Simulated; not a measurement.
# WCl₆: single points with varied inputs

Aim: run WCl₆ under a spread of inputs, and see what each costs and gives.

Program: an electronic-structure code, Gaussian basis. Level of theory: the settings change from run to run. These are calculated values, not measurements.

## Step 1: The molecule

The structure was relaxed beforehand with PBE0-D4 in a triple-zeta def2 set. W takes a core potential in def2 sets; no spin-orbit term is included.

7 atoms, charge 0, spin multiplicity 1.

Atoms are counted from 1 here; the program's logs count them from 0.

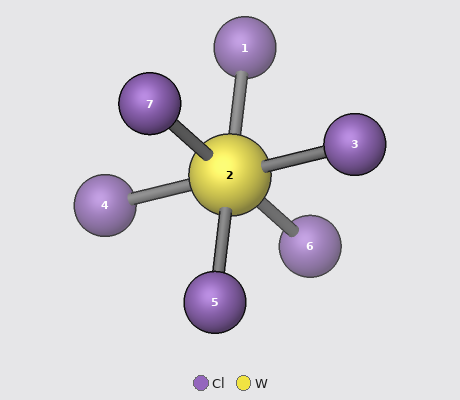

The structure; chlorine purple, tungsten yellow; atoms are numbered from 1 in the order of the file.

## Step 2: B3LYP/def2-SVP

Options: D3(BJ) dispersion.

Input file in.yaml:

```yaml
crystal:
  periodic: [false, false, false]
  atoms:
    - {symbol: Cl, position_ang: [-1.314492, -1.469937, 1.158998]}
    - {symbol: W, position_ang: [0.000002, 0.000000, 0.000001]}
    - {symbol: Cl, position_ang: [1.112910, 0.525001, 1.928126]}
    - {symbol: Cl, position_ang: [-1.112941, -0.525000, -1.928104]}
    - {symbol: Cl, position_ang: [1.314506, 1.469914, -1.159014]}
    - {symbol: Cl, position_ang: [-1.505065, 1.672019, 0.413514]}
    - {symbol: Cl, position_ang: [1.505090, -1.671997, -0.413519]}
basis:
  gaussian: {orbitals: def2-SVP}
hamiltonian: {xc: {name: B3LYP}, dispersion: d3bj}
```

The run is started by

```
> dft run in.yaml --threads 2 --pin off --events-out ev --progress --plain --max-ram 32768MiB --backend cpu
```

Standard output:

```text
Functional definition: B3LYP
  name "B3LYP"
  cite "Stephens, Devlin, Chabalowski & Frisch, J. Phys. Chem. 98, 11623 (1994) doi:10.1021/j100096a001"
  cite "Becke, Phys. Rev. A 38, 3098 (1988) doi:10.1103/PhysRevA.38.3098"
  cite "Lee, Yang & Parr, Phys. Rev. B 37, 785 (1988) doi:10.1103/PhysRevB.37.785"
  cite "Vosko, Wilk & Nusair, Can. J. Phys. 58, 1200 (1980) doi:10.1139/p80-159"
  parameter a0 = 0.2
  parameter ax = 0.72
  parameter ac = 0.81
  exchange = (1 - a0 - ax)*slater_x + ax*b88_x + a0*exact_x
  correlation = (1 - ac)*vwn_rpa_c + ac*lyp_c
1265 factors; integrals over basis functions are off by at most 7.9e-4 eV
mean field evaluation 1: about -76940.3287 eV, gradient 5.0e1 eV
mean field evaluation 2: about -76776.6899 eV, gradient 2.4e2 eV
mean field evaluation 4: about -76946.7249 eV, gradient 3.9e0 eV
mean field evaluation 8: about -76946.9771 eV, gradient 5.1e-1 eV
mean field evaluation 16: about -76946.9777 eV, gradient 5.3e-5 eV
mean field -76946.97767921 eV, -2827.7492731761 hartree, gradient 5.3e-5 eV, S^2 0.000000; 0 other end points of the search recorded, 0 dependent functions left out
reference -76946.97801473 eV, -2827.7492855064 hartree; 58, 58 occupied and 82, 82 virtual orbitals, 1265 factors
Total energy: -76947.95866821 eV, -2827.7853238570 hartree
```

Wall time 5.5 s (2 threads of AMD EPYC 7R13, shared host); peak memory 0.44 GiB.

## Step 3: wB97X/def2-TZVPD

Options: charge -1, multiplicity 2, atoms shaken by 0.08 Å, finite nuclei, a point charge of 1.00 e beside it.

Input file in.yaml:

```yaml
crystal:
  periodic: [false, false, false]
  atoms:
    - {symbol: Cl, position_ang: [-1.229485, -1.390694, 1.234780]}
    - {symbol: W, position_ang: [-0.065645, 0.002720, -0.116133]}
    - {symbol: Cl, position_ang: [1.270562, 0.671519, 1.972427]}
    - {symbol: Cl, position_ang: [-1.101692, -0.502484, -1.938088]}
    - {symbol: Cl, position_ang: [1.464179, 1.346407, -1.239478]}
    - {symbol: Cl, position_ang: [-1.564983, 1.704219, 0.273507]}
    - {symbol: Cl, position_ang: [1.515361, -1.654856, -0.530544]}
basis:
  gaussian: {orbitals: def2-TZVPD, nuclear_model: gaussian, point_charges: [{charge: 1.00, position_ang: [4.593, 0.376, -0.990]}]}
total_charge: -1
magnetization: {spin_polarized: true, initial_magnetization: 1}
hamiltonian: {xc: {name: wB97X}}
output: {forces: true}
```

The run is started by

```
> dft run in.yaml --threads 2 --pin off --events-out ev --progress --plain --max-ram 32768MiB --backend cuda --devices 0, --max-vram 18GiB
```

Standard output:

```text
Functional definition: wB97X
  name "wB97X"
  cite "Chai & Head-Gordon, J. Chem. Phys. 128, 084106 (2008) doi:10.1063/1.2834918"
  cite "Becke, J. Chem. Phys. 107, 8554 (1997) doi:10.1063/1.475007"
  parameter omega = 0.3/bohr
  parameter cx = 0.157706
  parameter cx1 = 0.726479
  parameter cx2 = 1.04760
  parameter cx3 = -5.70635
  parameter cx4 = 13.2794
  parameter css1 = -4.33879
  parameter css2 = 18.2308
  parameter css3 = -31.7430
  parameter css4 = 17.2901
  parameter cos1 = 2.37031
  parameter cos2 = -11.3995
  parameter cos3 = 6.58405
  parameter cos4 = -3.78132
  # The coefficients of nought are those of the uniform gas.
  exchange = spin_sum(e_x_unif_sr(omega)*poly(b97_u_x, 1 - cx, cx1, cx2, cx3, cx4)) + cx*exact_x_sr(omega)
      + exact_x_lr(omega)
  correlation = spin_sum(e_c_pw_same_spin*poly(b97_u_same, 1, css1, css2, css3, css4))
      + integral(e_c_pw_opposite_spin*poly(b97_u_opposite, 1, cos1, cos2, cos3, cos4))
2120 factors; their error is unknown
413 factors; integrals over basis functions are off by at most 3.1e-5 eV
mean field evaluation 1: about -76958.4970 eV, gradient 5.5e1 eV
mean field evaluation 2: about -76691.1571 eV, gradient 2.4e2 eV
mean field evaluation 4: about -76976.3031 eV, gradient 1.4e1 eV
mean field evaluation 8: about -76977.4486 eV, gradient 2.7e-1 eV
mean field evaluation 16: about -76977.5624 eV, gradient 7.1e-2 eV
mean field evaluation 32: about -76977.5699 eV, gradient 1.5e-7 eV
mean field -76977.56992245 eV, -2828.8735173793 hartree, gradient 1.5e-7 eV, S^2 0.754469; 4 other end points of the search recorded, 0 dependent functions left out
the calculation of the forces begins
reference -76977.56985241 eV, -2828.8735148052 hartree; 59, 58 occupied and 260, 261 virtual orbitals, 2120 factors
Total energy: -76977.56985241 eV, -2828.8735148052 hartree
Atom 0 at    -1.229485    -1.390694     1.234780 Å, force    -0.179217    -0.332591     0.436836 eV/Å
Atom 1 at    -0.065645     0.002720    -0.116133 Å, force     0.898267     0.658380     3.079584 eV/Å
Atom 2 at     1.270562     0.671519     1.972427 Å, force    -0.517512    -0.312401    -1.098152 eV/Å
Atom 3 at    -1.101692    -0.502484    -1.938088 Å, force    -1.106298    -0.565541    -2.155450 eV/Å
Atom 4 at     1.464179     1.346407    -1.239478 Å, force     1.262276     1.073181    -0.563842 eV/Å
Atom 5 at    -1.564983     1.704219     0.273507 Å, force     0.001084     0.343895     0.121835 eV/Å
Atom 6 at     1.515361    -1.654856    -0.530544 Å, force     0.832969    -0.871640     0.024600 eV/Å
Dipole moment:    -1.534234    -0.301721    -0.311015 e Å
```

Wall time 43 s (1 × H100 (card shared with other runs) with 2 threads of AMD EPYC 7R13, shared host); peak host memory 1.3 GiB.

Largest force 3.275 eV/Å, ⟨S²⟩ 0.754.

## Step 4: B97/def2-TZVPP

Set apart from the defaults: atoms shaken by 0.03 Å, a point charge of 0.50 e beside it.

Input file in.yaml:

```yaml
crystal:
  periodic: [false, false, false]
  atoms:
    - {symbol: Cl, position_ang: [-1.326440, -1.391088, 1.110833]}
    - {symbol: W, position_ang: [-0.042631, 0.007728, -0.016966]}
    - {symbol: Cl, position_ang: [1.105672, 0.543273, 1.968570]}
    - {symbol: Cl, position_ang: [-1.078341, -0.529724, -1.919339]}
    - {symbol: Cl, position_ang: [1.365320, 1.513770, -1.186730]}
    - {symbol: Cl, position_ang: [-1.549860, 1.668473, 0.381549]}
    - {symbol: Cl, position_ang: [1.482113, -1.639607, -0.411075]}
basis:
  gaussian: {orbitals: def2-TZVPP, point_charges: [{charge: 0.50, position_ang: [5.039, 0.843, -0.061]}]}
hamiltonian: {xc: {name: B97}}
output: {forces: true}
```

The command is unchanged.

Standard output:

```text
Functional definition: B97
  name "B97"
  cite "Becke, J. Chem. Phys. 107, 8554 (1997) doi:10.1063/1.475007"
  parameter cx = 0.1943
  parameter cx0 = 0.8094
  parameter cx1 = 0.5073
  parameter cx2 = 0.7481
  parameter css0 = 0.1737
  parameter css1 = 2.3487
  parameter css2 = -2.4868
  parameter cos0 = 0.9454
  parameter cos1 = 0.7471
  parameter cos2 = -4.5961
  exchange = spin_sum(e_x_unif_s*poly(b97_u_x, cx0, cx1, cx2)) + cx*exact_x
  correlation = spin_sum(e_c_pw_same_spin*poly(b97_u_same, css0, css1, css2))
      + integral(e_c_pw_opposite_spin*poly(b97_u_opposite, cos0, cos1, cos2))
2258 factors; their error is unknown
mean field evaluation 1: about -76955.8759 eV, gradient 4.6e1 eV
mean field evaluation 2: about -76772.7872 eV, gradient 2.8e2 eV
mean field evaluation 4: about -76959.8608 eV, gradient 1.9e1 eV
mean field evaluation 8: about -76960.8977 eV, gradient 1.2e-1 eV
mean field evaluation 16: about -76961.0497 eV, gradient 1.7e-3 eV
mean field -76961.04970500 eV, -2828.2664105858 hartree, gradient 1.2e-5 eV, S^2 0.000000; 0 other end points of the search recorded, 0 dependent functions left out
the calculation of the forces begins
reference -76961.04973044 eV, -2828.2664115206 hartree; 58, 58 occupied and 250, 250 virtual orbitals, 2258 factors
Total energy: -76961.04973044 eV, -2828.2664115206 hartree
Atom 0 at    -1.326440    -1.391088     1.110833 Å, force    -0.783565    -1.065520     0.878472 eV/Å
Atom 1 at    -0.042631     0.007728    -0.016966 Å, force     1.066016     1.371946     0.312413 eV/Å
Atom 2 at     1.105672     0.543273     1.968570 Å, force    -0.087228     0.013541    -0.301941 eV/Å
Atom 3 at    -1.078341    -0.529724    -1.919339 Å, force    -0.450390    -0.133865    -1.043338 eV/Å
Atom 4 at     1.365320     1.513770    -1.186730 Å, force    -0.204416    -0.130221     0.221895 eV/Å
Atom 5 at    -1.549860     1.668473     0.381549 Å, force    -0.035742     0.439890    -0.000728 eV/Å
Atom 6 at     1.482113    -1.639607    -0.411075 Å, force     0.563470    -0.501174    -0.063379 eV/Å
Dipole moment:    -0.578662    -0.243137    -0.027066 e Å
```

Wall time 8.5 s (1 × H100 (card shared with other runs) with 2 threads of AMD EPYC 7R13, shared host); peak host memory 1.1 GiB.

Largest force 1.765 eV/Å, dipole 3.02 D.

## Step 5: B97/def2-SVP

Options: charge +1, multiplicity 2, restricted open-shell orbitals, atoms shaken by 0.15 Å, finite nuclei.

Input file in.yaml:

```yaml
crystal:
  periodic: [false, false, false]
  atoms:
    - {symbol: Cl, position_ang: [-1.257622, -1.467584, 1.000895]}
    - {symbol: W, position_ang: [-0.256815, -0.199782, -0.195933]}
    - {symbol: Cl, position_ang: [1.227034, 0.636517, 2.065069]}
    - {symbol: Cl, position_ang: [-1.254850, -0.674101, -1.971891]}
    - {symbol: Cl, position_ang: [1.190191, 1.458436, -1.366181]}
    - {symbol: Cl, position_ang: [-1.523966, 1.625834, 0.362742]}
    - {symbol: Cl, position_ang: [1.369703, -1.671647, -0.535801]}
basis:
  gaussian: {orbitals: def2-SVP, nuclear_model: gaussian}
total_charge: 1
magnetization: {spin_polarized: false, initial_magnetization: 1}
hamiltonian: {xc: {name: B97}}
output: {forces: true}
```

The run is started by

```
> dft run in.yaml --threads 2 --pin off --events-out ev --progress --plain --max-ram 32768MiB --backend cpu
```

Standard output:

```text
Functional definition: B97
  name "B97"
  cite "Becke, J. Chem. Phys. 107, 8554 (1997) doi:10.1063/1.475007"
  parameter cx = 0.1943
  parameter cx0 = 0.8094
  parameter cx1 = 0.5073
  parameter cx2 = 0.7481
  parameter css0 = 0.1737
  parameter css1 = 2.3487
  parameter css2 = -2.4868
  parameter cos0 = 0.9454
  parameter cos1 = 0.7471
  parameter cos2 = -4.5961
  exchange = spin_sum(e_x_unif_s*poly(b97_u_x, cx0, cx1, cx2)) + cx*exact_x
  correlation = spin_sum(e_c_pw_same_spin*poly(b97_u_same, css0, css1, css2))
      + integral(e_c_pw_opposite_spin*poly(b97_u_opposite, cos0, cos1, cos2))
1270 factors; integrals over basis functions are off by at most 8.7e-4 eV
mean field evaluation 1: about -76919.5236 eV, gradient 3.0e1 eV
mean field evaluation 2: about -76919.7544 eV, gradient 3.0e1 eV
mean field evaluation 4: about -76921.7855 eV, gradient 1.5e1 eV
mean field evaluation 8: about -76921.1991 eV, gradient 1.5e1 eV
mean field evaluation 16: about -76922.5473 eV, gradient 8.4e-1 eV
mean field evaluation 32: about -76922.5651 eV, gradient 9.4e-6 eV
mean field evaluation 64: about -76828.5069 eV, gradient 7.6e2 eV
mean field evaluation 96: about -76922.4305 eV, gradient 1.5e0 eV
mean field evaluation 128: about -76882.4224 eV, gradient 8.7e1 eV
mean field evaluation 160: about -76922.5417 eV, gradient 3.5e-1 eV
mean field -76922.56511829 eV, -2826.8521281097 hartree, gradient 9.4e-6 eV, S^2 0.750000; 9 other end points of the search recorded, 0 dependent functions left out
the calculation of the forces begins
reference -76922.56516116 eV, -2826.8521296854 hartree; 58, 57 occupied and 82, 83 virtual orbitals, 1270 factors
Total energy: -76922.56516116 eV, -2826.8521296854 hartree
Atom 0 at    -1.257622    -1.467584     1.000895 Å, force    -3.812099    -4.603215     5.082844 eV/Å
Atom 1 at    -0.256815    -0.199782    -0.195933 Å, force     4.453346     6.315214    -2.445599 eV/Å
Atom 2 at     1.227034     0.636517     2.065069 Å, force    -0.082082    -0.020488    -0.729781 eV/Å
Atom 3 at    -1.254850    -0.674101    -1.971891 Å, force    -1.845676    -0.597576    -3.123747 eV/Å
Atom 4 at     1.190191     1.458436    -1.366181 Å, force    -0.164282    -0.529801     1.013727 eV/Å
Atom 5 at    -1.523966     1.625834     0.362742 Å, force     0.125176    -0.053922     0.139143 eV/Å
Atom 6 at     1.369703    -1.671647    -0.535801 Å, force     1.325617    -0.510213     0.063413 eV/Å
Dipole moment:    -0.337989    -0.451642     0.132977 e Å
```

Run time: 1.7 min. Hardware: 2 threads of AMD EPYC 7R13, shared host; peak memory 0.97 GiB.

Largest force 8.105 eV/Å.

## Step 6: wB97X/def2-mTZVP

Options: multiplicity 3, a grid of angular degree 11.

Input file in.yaml:

```yaml
crystal:
  periodic: [false, false, false]
  atoms:
    - {symbol: Cl, position_ang: [-1.314492, -1.469937, 1.158998]}
    - {symbol: W, position_ang: [0.000002, 0.000000, 0.000001]}
    - {symbol: Cl, position_ang: [1.112910, 0.525001, 1.928126]}
    - {symbol: Cl, position_ang: [-1.112941, -0.525000, -1.928104]}
    - {symbol: Cl, position_ang: [1.314506, 1.469914, -1.159014]}
    - {symbol: Cl, position_ang: [-1.505065, 1.672019, 0.413514]}
    - {symbol: Cl, position_ang: [1.505090, -1.671997, -0.413519]}
basis:
  gaussian: {orbitals: def2-mTZVP, final_grid: {core_spheres: 5, valence_spheres: 4, degree: 11}}
magnetization: {spin_polarized: true, initial_magnetization: 2}
hamiltonian: {xc: {name: wB97X}}
output: {forces: true}
```

Launched as before.

Standard output:

```text
Functional definition: wB97X
  name "wB97X"
  cite "Chai & Head-Gordon, J. Chem. Phys. 128, 084106 (2008) doi:10.1063/1.2834918"
  cite "Becke, J. Chem. Phys. 107, 8554 (1997) doi:10.1063/1.475007"
  parameter omega = 0.3/bohr
  parameter cx = 0.157706
  parameter cx1 = 0.726479
  parameter cx2 = 1.04760
  parameter cx3 = -5.70635
  parameter cx4 = 13.2794
  parameter css1 = -4.33879
  parameter css2 = 18.2308
  parameter css3 = -31.7430
  parameter css4 = 17.2901
  parameter cos1 = 2.37031
  parameter cos2 = -11.3995
  parameter cos3 = 6.58405
  parameter cos4 = -3.78132
  # The coefficients of nought are those of the uniform gas.
  exchange = spin_sum(e_x_unif_sr(omega)*poly(b97_u_x, 1 - cx, cx1, cx2, cx3, cx4)) + cx*exact_x_sr(omega)
      + exact_x_lr(omega)
  correlation = spin_sum(e_c_pw_same_spin*poly(b97_u_same, 1, css1, css2, css3, css4))
      + integral(e_c_pw_opposite_spin*poly(b97_u_opposite, 1, cos1, cos2, cos3, cos4))
1520 factors; integrals over basis functions are off by at most 2.8e-4 eV
387 factors; integrals over basis functions are off by at most 3.0e-6 eV
mean field evaluation 1: about -76960.5734 eV, gradient 3.0e1 eV
mean field evaluation 2: about -76948.9047 eV, gradient 6.5e1 eV
mean field evaluation 4: about -76965.1310 eV, gradient 7.5e-1 eV
mean field evaluation 8: about -76965.0679 eV, gradient 2.7e-1 eV
mean field evaluation 16: about -76965.2235 eV, gradient 3.0e0 eV
mean field evaluation 32: about -76965.3177 eV, gradient 2.8e-3 eV
mean field evaluation 64: about -76965.2727 eV, gradient 1.5e0 eV
mean field evaluation 96: about -76965.3177 eV, gradient 3.1e-3 eV
mean field evaluation 128: about -76965.3176 eV, gradient 2.1e-2 eV
mean field -76965.31768263 eV, -2828.4232558708 hartree, gradient 3.0e-9 eV, S^2 2.012285; 6 other end points of the search recorded, 0 dependent functions left out
the calculation of the forces begins
reference -76965.31764261 eV, -2828.4232544001 hartree; 59, 57 occupied and 109, 111 virtual orbitals, 1520 factors
Total energy: -76965.31764261 eV, -2828.4232544001 hartree
Atom 0 at    -1.314492    -1.469937     1.158998 Å, force    -0.518471    -0.818265     0.522026 eV/Å
Atom 1 at     0.000002     0.000000     0.000001 Å, force    -1.416175     0.098826     0.790561 eV/Å
Atom 2 at     1.112910     0.525001     1.928126 Å, force     0.325483     0.091140     0.300012 eV/Å
Atom 3 at    -1.112941    -0.525000    -1.928104 Å, force    -0.095246    -0.107207    -0.428546 eV/Å
Atom 4 at     1.314506     1.469914    -1.159014 Å, force     1.104518     0.894004    -0.880924 eV/Å
Atom 5 at    -1.505065     1.672019     0.413514 Å, force    -0.622928     0.901123     0.114117 eV/Å
Atom 6 at     1.505090    -1.671997    -0.413519 Å, force     1.222820    -1.059621    -0.417247 eV/Å
Dipole moment:     0.240336    -0.016766    -0.134162 e Å
```

Run time: 4.7 min. Hardware: 2 threads of AMD EPYC 7R13, shared host; peak memory 1.3 GiB.

Largest force 1.672 eV/Å, dipole 1.32 D, ⟨S²⟩ 2.012.

## Step 7: BCCD(T)/def2-SVP

Set apart from the defaults: correlated electrons set to outside_noble_gas.

Changes to in.yaml since step 6:

```diff
@@ -11,5 +11,4 @@
 basis:
-  gaussian: {orbitals: def2-mTZVP, final_grid: {core_spheres: 5, valence_spheres: 4, degree: 11}}
-magnetization: {spin_polarized: true, initial_magnetization: 2}
-hamiltonian: {xc: {name: wB97X}}
-output: {forces: true}
+  gaussian: {orbitals: def2-SVP}
+hamiltonian: {xc: {name: HF}}
+correlation: {method: bccd_t, electrons: outside_noble_gas}
```

The run is started by

```
> dft run in.yaml --threads 2 --pin off --events-out ev --progress --plain --max-ram 32768MiB --backend cuda --devices 0, --max-vram 18GiB
```

Standard output:

```text
Functional definition: HF
  name "HF"
  cite "Fock, Z. Phys. 61, 126 (1930) doi:10.1007/BF01340294"
  parent pbe
  exchange = exact_x
  correlation = 0
1265 factors; integrals over basis functions are off by at most 7.9e-4 eV
mean field evaluation 1: about -76795.9384 eV, gradient 6.6e1 eV
mean field evaluation 2: about -76796.6201 eV, gradient 6.7e1 eV
mean field evaluation 4: about -76807.8885 eV, gradient 4.9e0 eV
mean field evaluation 8: about -76808.0383 eV, gradient 8.6e-1 eV
mean field evaluation 16: about -76808.0437 eV, gradient 2.5e-6 eV
mean field evaluation 32: about -76794.7848 eV, gradient 4.4e1 eV
mean field evaluation 64: about -76797.8341 eV, gradient 2.8e1 eV
mean field evaluation 96: about -76794.3968 eV, gradient 4.9e1 eV
mean field evaluation 128: about -76800.2619 eV, gradient 1.9e0 eV
mean field evaluation 160: about -76800.2492 eV, gradient 2.5e-1 eV
mean field evaluation 192: about -76800.4336 eV, gradient 2.1e-1 eV
mean field evaluation 224: about -76800.2603 eV, gradient 3.2e-1 eV
mean field evaluation 256: about -76799.3924 eV, gradient 2.1e-1 eV
mean field evaluation 288: about -76799.3984 eV, gradient 1.4e-1 eV
mean field evaluation 320: about -76799.3895 eV, gradient 4.0e-2 eV
mean field evaluation 352: about -76799.1749 eV, gradient 2.2e-1 eV
mean field evaluation 384: about -76800.3998 eV, gradient 2.0e-1 eV
mean field evaluation 416: about -76798.9397 eV, gradient 2.4e1 eV
mean field evaluation 448: about -76800.4579 eV, gradient 7.3e-2 eV
mean field evaluation 480: about -76798.8638 eV, gradient 2.5e1 eV
mean field evaluation 512: about -76799.3981 eV, gradient 2.7e-1 eV
mean field evaluation 544: about -76799.3894 eV, gradient 7.7e-2 eV
mean field -76808.04370688 eV, -2822.6435438659 hartree, gradient 2.5e-6 eV, S^2 0.000000; 0 other end points of the search recorded, 0 dependent functions left out
34 core orbitals not correlated: weight in the atoms' cores, before any rotation towards them, 0.998 or more for the frozen orbitals, at most 0.001 for the correlated occupied ones
reference -76808.04370688 eV, -2822.6435438659 hartree; 24, 24 occupied and 82, 82 virtual orbitals, 1265 factors
second order -29.53936304 eV of doubles, -0.00000000 eV of singles
cycle   1  -26.98726045 eV  change     2.6e0 eV  update   3.2e-1
cycle   2  -29.20194909 eV  change    -2.2e0 eV  update   3.2e-1
cycle   3  -29.59082577 eV  change   -3.9e-1 eV  update   5.2e-2
cycle   4  -29.54164056 eV  change    4.9e-2 eV  update   3.2e-2
cycle   5  -29.51247910 eV  change    2.9e-2 eV  update   5.7e-3
cycle   6  -29.50827191 eV  change    4.2e-3 eV  update   2.4e-3
cycle   7  -29.50474163 eV  change    3.5e-3 eV  update   8.1e-4
cycle   8  -29.50456807 eV  change    1.7e-4 eV  update   1.6e-4
cycle   9  -29.50488146 eV  change   -3.1e-4 eV  update   6.2e-5
cycle  10  -29.50493138 eV  change   -5.0e-5 eV  update   1.1e-5
perturbative correction -1.81573065 eV, -0.0667268708 hartree
Total energy: -76839.36436892 eV, -2823.7945569659 hartree
```

Wall time 14 s (1 × H100 (card shared with other runs) with 2 threads of AMD EPYC 7R13, shared host); peak host memory 0.8 GiB.

(Continued in part 2 of 2.)
